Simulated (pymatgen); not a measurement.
# CsC₅H₅ seen with X-rays and with neutrons

CsC₅H₅ (space group Pnma, No. 62), a = 11.366 Å, b = 8.865 Å and c = 5.720 Å. The two patterns below are simulations from the same structure, for Cu Kα radiation (1.5418 Å) and neutrons of 1.909 Å (without magnetic scattering). The axis d doesn’t depend on the wavelength, so lines of the same planes stand at the same place.

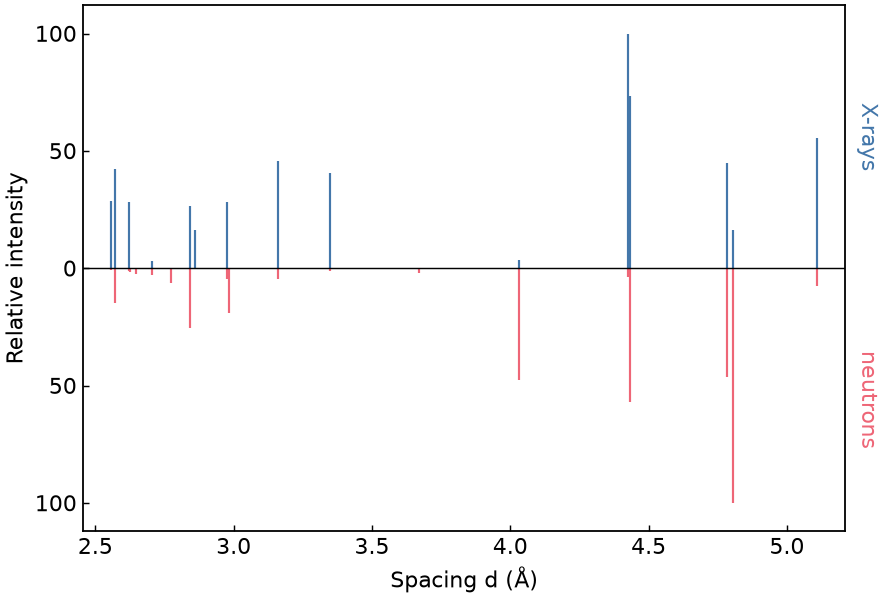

In the range that both cover, (111) (d = 4.427 Å) is the strongest line with X-rays and (011) (d = 4.806 Å) with neutrons. (011) goes from 16 % with X-rays to 100 % with neutrons. (111) goes from 100 % with X-rays to 4 % with neutrons. X-rays scatter from electrons, so Cs with 55 of them outweighs H with 1, and the atoms' scattering falls off towards small d. Neutrons scatter from nuclei, without such a fall-off, and with scattering lengths that have nothing to do with the number of electrons: 5.4 fm for Cs, 6.6 fm for C and −3.7 fm for H. The negative sign of H means a phase opposite to that of the other nuclei. The X-ray pattern was computed with B factors of 1.4 to 2.8 Å², the neutron pattern with the atoms at rest. Both patterns are scaled to their strongest line in the range shown; lines under about 1 % are missing.

Run times and hardware (pymatgen, CsH5C5), all on 1 thread of Arm Neoverse N1, shared host:

| run | wall time |
| --- | --- |
| X-ray powder pattern | 2.4 s |
| neutron powder pattern | 2.4 s |
